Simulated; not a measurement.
# ScOF (P2_1/c): C_O, q = −1, part 2 of 2

Wanted: the geometry of C_O at charge −1 in ScOF (P2_1/c), and the states that it brings. We take a cell of 48 host atoms with 1 O taken out and 1 C put in.

Plane-wave PAW DFT, r2SCAN; relaxation and single points of a defect supercell at fixed charge in a uniform background.

So far: Set-up; Relaxing the atoms, r2SCAN.

## Step 2: Relaxing the atoms, r2SCAN (continued)

Level of this step: plane-wave PAW DFT, r2SCAN; relaxation of all atoms of a defect supercell at fixed charge in a uniform background.

Step by step:

```tsv
step	energy less that of the first step (eV)	largest force component (eV/Å)
1	0.0000	2.0420
2	-1.5691	0.9015
3	-2.0369	0.3324
4	-2.0958	0.2514
5	-2.1087	0.1867
6	-2.1144	0.1334
7	-2.1155	0.0683
8	-2.1188	0.0191
9	-2.1188	0.0191
```

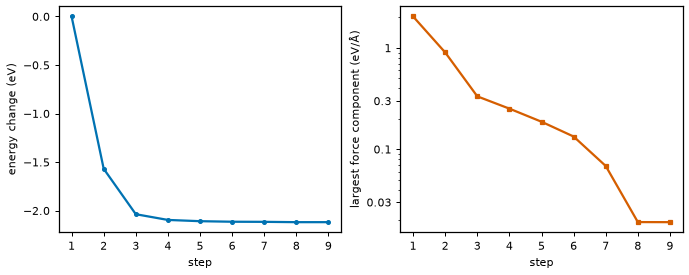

Energy and largest force along the relaxation.

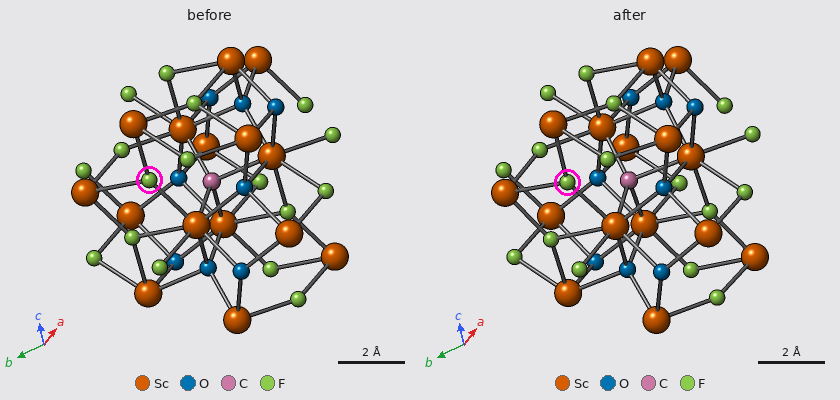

Before and after: the atoms that start within 5 Å of the centre. F44, which moves most, is ringed if it is among them.

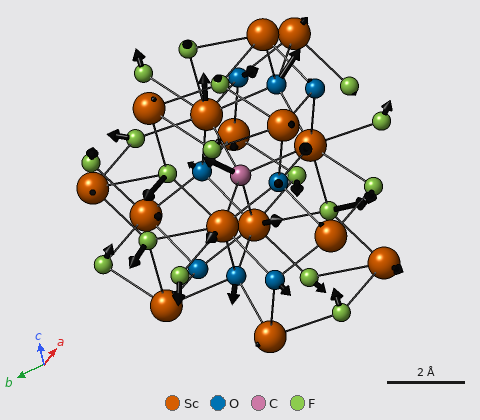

Displacements in the relaxation from the typed sites near the centre, exaggerated, the mean shift taken out; the longest in the cell stands for 0.12 Å.

The atoms that moved most (Å, from the sites as typed, ahead of the random displacement, the mean shift of all atoms taken out):

```tsv
atom	dx	dy	dz	length
F44	0.082	-0.069	-0.058	0.122
F43	-0.099	0.037	0.011	0.107
C32	0.093	0.019	0.009	0.095
O23	-0.032	0.082	-0.009	0.089
F34	0.043	-0.064	-0.023	0.081
Sc16	0.017	0.069	0.011	0.072
Sc12	-0.014	0.018	-0.062	0.066
F46	0.007	-0.059	-0.027	0.065
```

The largest force component ends at 0.0191 eV/Å, within the tolerance of 0.02 eV/Å. The energy fell by 2.12 eV, counted from the randomly displaced start.

Neighbours of C32 at the end:

```tsv
atom	distance (Å)
Sc16	2.084
Sc1	2.112
Sc12	2.132
Sc7	2.148
O17	2.634
O20	2.635
O23	2.660
F43	2.732
O21	2.739
```

## Step 3: Single point on the relaxed structure

This run also reports how far each state near the gap is spread, and the spin density at the nuclei.

Contents of qm1_M1.point/input.yaml:

```yaml
crystal:
  checkpoint: "../qm1_M1.relax.run"
  host: checkpoint
total_charge: -1
basis:
  ecutwfc: 500
  xc_grid: 2
hamiltonian:
  xc: r2scan
kpoints:
  mp_grid: { grid: [1, 1, 1] }
magnetization:
  spin_polarized: true
  initial_magnetization: 1
  spin_locking: { lock_magnetization: hard }
scf:
  occupations: { method: fermi_dirac, width: 0.01 }
  max_iter: 100
output:
  forces: true
  eigenvalues: true
  charged_corrections:
    epsilon: [[3.33, 0.0, -0.09], [0.0, 4.06, 0.0], [-0.09, 0.0, 3.96]]
    static_epsilon: [[9.5, 0.0, -0.75], [0.0, 16.21, 0.0], [-0.75, 0.0, 15.08]]
    defect_position: [0.632932, 0.528129, 0.648904]
  eigenstates: { localisation: true }
  populations: true
  efg: {}
checkpoint:
  read: "../qm1_M1.relax.run"
  write: "../qm1_M1.point.run"
  compress: false
  write_wavefunctions: false
  write_every: 100000
```

Run with:

```console
$ dft run input.yaml --threads 4 --pin off --max-ram 6594MiB --backend cpu --events-out ev --progress --plain --runs-dir out
```

Numbers of over 12 decimals in the logs are rounded to 6 here.

What it wrote:

```text
[...]
crystal.checkpoint: the structure is that of <dir>, a `relax` run, at its step 9: its result, under r2scan at a charge of -1 e; 48 atoms read, 0 with a starting moment; crystal.structure_sha256 for this input is
[...]
Crystal: 48 atoms, lattice volume = 548.882 Å³
Basis set: ecut = 500 eV, 13947 PW (Γ), exchange–correlation on 144×128×144 points (8 copies of the dense FFT grid, shifted against one another)
Bands: 240, of which v1, the nominal top of the filled ones, is band 192 counted from 1 (191 counted from 0)
Symmetry: 1 space group operations
[...]
k-points: 1
[...]
Stability of the state it starts from, as read at its close in the collinear treatment: not read, because the mixer in use, unlike msr1, does not test its closes by its own steps (another_mixer); its run was given moments
Starting moments: Σ|m| = 1 μB on 48 of 48 sites; this step starts from the density that it was given
[...]
SCF iter   2: F=-56077.150290 eV  HF=-56077.150290 eV  |F-HF|=2.24e-9  |Δ(HF+E_count)|=   2.54e-9  Δρ=8.96e-7 (↑6.92e-7 ↓8.96e-7)  dr2=8.14e-9  dr2_τ=4.56e-11  dr2_m=7.50e-11  M=1.000 μB ∫|m|=1.132 μB  ethr=3.09e-12  ⟨swp⟩=3.0  Hψ=809  notcnv=0
SCF 1 converged in 2 iterations: F = -56077.150290 eV  dr2 = 8.14e-9
[...]
this state was not tested for a lower state beside it, because the mixer in use, unlike msr1, does not test its closes by its own steps (another_mixer; see scf.mixing.algorithm and scf.lower_state_search)
SCF converged after 2 iterations
Magnetization: 1.0000 μB (192.0000 up, 191.0000 down)
Absolute magnetization: 1.1461 μB (∫|ρ↑−ρ↓|, with the PAW one-centre terms)
[...]
Per-site moments (μB) at R_I (Å): [(-0.00124558, 0.863005), (-0.000207997, 0.853650), (-0.000534804, 0.848637), [... 45 left out ...]
Free energy (F): -56077.150290 eV
[...]
Internal energy: -56077.150290 eV  (E = F + TS)
E sigma→0 (E₀):  -56077.150290 eV
Fermi energy:    9.775140 (↑ 10.601468, ↓ 9.775140) eV
[...]
--- Forces (eV/Å), atoms counted from 1 ---
  atom   1  Sc     0.00040270     0.00277745     0.00401744
  atom   2  Sc    -0.00776772    -0.00455462     0.00580987
  [... 4 atoms left out ...]
  atom   7  Sc     0.00004523     0.00727905    -0.01285218
  [... 4 atoms left out ...]
  atom  12  Sc     0.01904443     0.00079933     0.00187785
  [... 3 atoms left out ...]
  atom  16  Sc    -0.00220700    -0.00710833     0.00536930
  atom  17  O      0.00253142    -0.00607674     0.00369734
  [... 2 atoms left out ...]
  atom  20  O     -0.00426798     0.00316987     0.00433224
  atom  21  O     -0.00003499     0.00403569    -0.00916640
  [... 1 atom left out ...]
  atom  23  O     -0.00007050     0.00595681     0.00490259
  [... 8 atoms left out ...]
  atom  32  C     -0.00460606    -0.01775660     0.00551398
  [... 10 atoms left out ...]
  atom  43  F      0.00203294    -0.00204319     0.00035013
  [... 5 atoms left out ...]
  max |Σ_I F_I| component: 9.01e-4 eV/Å
--- PAW observables at the nuclei: V_zz in 10²¹ V/m², potentials from the cell's mean, atoms counted from 1 ---
  atom   1  Sc V_zz =    -3.400935   η = 0.3786   by run symmetry: allowed
            electrostatic potential = -2368.659762 V   contact ρ = 48501.756812 e/Å³   contact ρ_s (e/Å³): all electrons -0.120239, valence -0.124144
  [... 10 lines on atoms farther from the defect left out ...]
  atom   7  Sc V_zz =    +2.146417   η = 0.9220   by run symmetry: allowed
[...]
atom  12  Sc V_zz =    -2.715903   η = 0.5893   by run symmetry: allowed
[...]
atom  16  Sc V_zz =    -3.298777   η = 0.4312   by run symmetry: allowed
[...]
atom  17  O  V_zz =    +1.063418   η = 0.2545   by run symmetry: allowed
[...]
atom  20  O  V_zz =    +1.317467   η = 0.5455   by run symmetry: allowed
[...]
atom  21  O  V_zz =    +0.831011   η = 0.6410   by run symmetry: allowed
[...]
atom  23  O  V_zz =    +0.851133   η = 0.5818   by run symmetry: allowed
[...]
atom  32  C  V_zz =    +5.301832   η = 0.2271   by run symmetry: allowed
[...]
atom  43  F  V_zz =    +3.661906   η = 0.9214   by run symmetry: allowed
[...]
F Makov-Payne    = n/a  (the rows are of the electrons' constant alone; dft place-levels tells what screens the charge)
[...]
--- Band table (eV) ---
[...]
--- Löwdin populations: 48 sites ---
  site symbol       q [e]    m [muB]
     0     Sc      9.8031     0.0024
     1     Sc      9.7061    -0.0005
  [... 4 atoms left out ...]
     6     Sc      9.7826     0.1073
  [... 4 atoms left out ...]
    11     Sc      9.7865     0.0591
  [... 3 atoms left out ...]
    15     Sc      9.8161     0.0125
    16      O      6.7386     0.0384
  [... 2 atoms left out ...]
    19      O      6.7387     0.0425
    20      O      6.7371     0.0067
  [... 1 atom left out ...]
    22      O      6.7253     0.0123
  [... 8 atoms left out ...]
    31      C      4.7776     0.6830
  [... 10 atoms left out ...]
    42      F      7.5116     0.0009
  [... 5 atoms left out ...]
  spilling = 0.002738 (of n_electrons = 383.000000)
```

Elapsed: 18 s, on 4 threads of Arm Neoverse V2, shared host; peak memory 1.4 GiB.

From eigenstates.tsv, first k-point; energies on the run's zero. The participation number counts the atoms that a state is spread over, of 48; bands count from 0.

```tsv
spin	band	energy (eV)	occupation	participation	largest share on	share
down	185	6.885	1.00	11.1	O29	0.15
down	186	6.909	1.00	14.0	O18	0.14
down	187	6.957	1.00	11.9	O19	0.16
down	188	7.055	1.00	14.8	O28	0.12
down	189	9.113	1.00	3.4	C32	0.52
down	190	9.174	1.00	3.1	C32	0.55
down	191	10.376	0.00	4.0	C32	0.46
down	192	12.266	0.00	16.1	Sc15	0.12
down	193	12.310	0.00	21.9	Sc15	0.09
down	194	12.331	0.00	16.6	Sc13	0.11
down	195	12.474	0.00	14.8	Sc11	0.13
up	186	6.899	1.00	14.1	O26	0.14
up	187	6.950	1.00	11.7	O19	0.16
up	188	7.047	1.00	14.7	O28	0.12
up	189	8.471	1.00	3.5	C32	0.51
up	190	8.906	1.00	3.2	C32	0.53
up	191	8.942	1.00	3.1	C32	0.55
up	192	12.260	0.00	16.5	Sc2	0.12
up	193	12.301	0.00	20.8	Sc6	0.11
up	194	12.320	0.00	17.9	Sc9	0.13
up	195	12.470	0.00	15.0	Sc11	0.13
up	196	12.520	0.00	17.0	Sc11	0.12
```

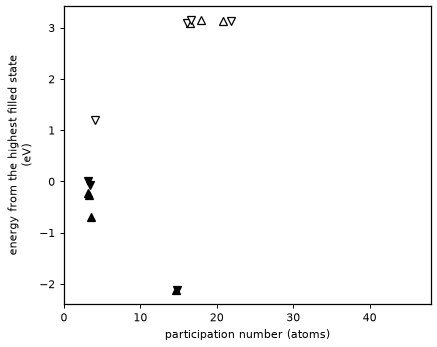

States next to the filling edge at the first k-point: energy against spread. Filled marks are occupied, open marks empty; triangles up and down are the spins.

Under r2SCAN at the zone centre alone, the highest filled state is spin down, spread over 3 of 48 atoms, and the lowest empty one, 1.20 eV above it, is spin down, spread over 4 of 48 atoms.

Valence electrons by atom (Löwdin), nearest atoms first, with the excess over far atoms of the same element, which can also hold differences between inequivalent host sites (the log counts sites from 0):

```tsv
atom	distance from the centre (Å)	electrons	excess
C32	0.09	4.778	-
Sc12	2.06	9.787	0.084
Sc7	2.11	9.783	0.080
Sc16	2.12	9.816	0.113
Sc1	2.14	9.803	0.100
O20	2.62	6.739	-0.009
O17	2.64	6.739	-0.009
F43	2.64	7.512	-0.014
```

The largest moments in the atoms' spheres: C32 0.47, Sc7 0.07, O20 0.04, O17 0.04, Sc12 0.04, O23 0.01 μB.

Contact couplings A = (2/3) μ0 ge μB gN μN ρs / (2S h), for each element's most abundant magnetic isotope:

```tsv
atom	isotope	distance from the centre (Å)	contact spin density (e/Å³)	A (MHz)
Sc7	45Sc	2.11	0.833	134.2
Sc12	45Sc	2.06	0.433	69.7
C32	13C	0.09	0.292	48.7
O20	17O	2.62	0.253	-22.7
F47	19F	4.00	0.0355	22.1
F34	19F	3.09	0.0332	20.7
Sc1	45Sc	2.14	-0.120	-19.4
F33	19F	4.02	0.0288	17.9
O17	17O	2.64	0.196	-17.6
F40	19F	2.98	0.0126	7.8
```

From the caveats of place-levels on the r2SCAN run of this state at the zone centre alone, each cut to its opening words:

- charge −1 (1 μB): how wide its charge is, is not read beside other atoms or cores, and a band state would take no correction
- charge −1 (1 μB): its only k-point is the zone centre, where a defect's energies can be off by tenths of an eV or more
- charge −1 (1 μB): its displacements don't fall off away from the defect: farther atoms stand 0.017 Å off the host's places
- charge −1 (1 μB): flagged: stability check not made

## Step 4: Results

- charge: −1
- total moment: 1.00 μB, locked in the input
- energy gained in the first finished relaxation of this state as set up: 2.12 eV, from the randomly displaced start
- largest displacement from the ideal sites: 0.12 Å
- neighbours of C32: Sc 2.08, Sc 2.11, Sc 2.13, Sc 2.15, O 2.63, O 2.63, O 2.66 Å
- correction by place-levels, image charge and alignment (r2SCAN): 0.15 eV
- move of C32 off its site: 0.10 Å
- highest filled state at the first k-point: spin down, spread over 3 of 48 atoms
- lowest empty state at the first k-point: 1.20 eV above it, spin down, spread over 4 of 48 atoms
- largest moment in an atom's sphere: 0.47 μB on C32
- largest contact hyperfine coupling: 134 MHz (45Sc, Sc7)

In words: At charge −1 the cell relaxes by 2.12 eV from its start (a figure that depends in part on that start) in its first finished relaxation; after the last one (r2SCAN) atoms stand up to 0.12 Å from the ideal sites; at the first k-point the highest filled state is spread over 3 of 48 atoms and the lowest empty one lies 1.20 eV above it. place-levels (r2SCAN) holds charge −1 at 1 μB, and puts (0/−1) at 2.67 eV and (−1/−2) at 3.25 eV above the valence top, with a gap of 5.17 eV. The energy fell by 2.119 eV from the randomly displaced start; against the sites as typed, F44 ends farthest off, by 0.12 Å, once the mean shift is taken out. Keep in mind: sampling at the zone centre alone can move energies of charged and open-shell states by tenths of an eV or more in cells of this size; the images are only 8.4 Å apart; r2SCAN makes the gap too small and tends to spread out bound carriers.

[Logs are printed without paths, hosts, clocks, repeated set-up lines and the standing remarks that a program may print on its own settings, such as how far it seeks lower states.]

[Hosts, paths, dates, database ids (printed as entryN), source tags and the programs' standing remarks are cut or masked in the printed files.]

[A defect's name tells the site on which it was built; relaxed atoms can leave that site.]

[For some hosts the program warned that the k-mesh of the response run may be too coarse for force constants and the static dielectric constant; such warnings are not shown here.]
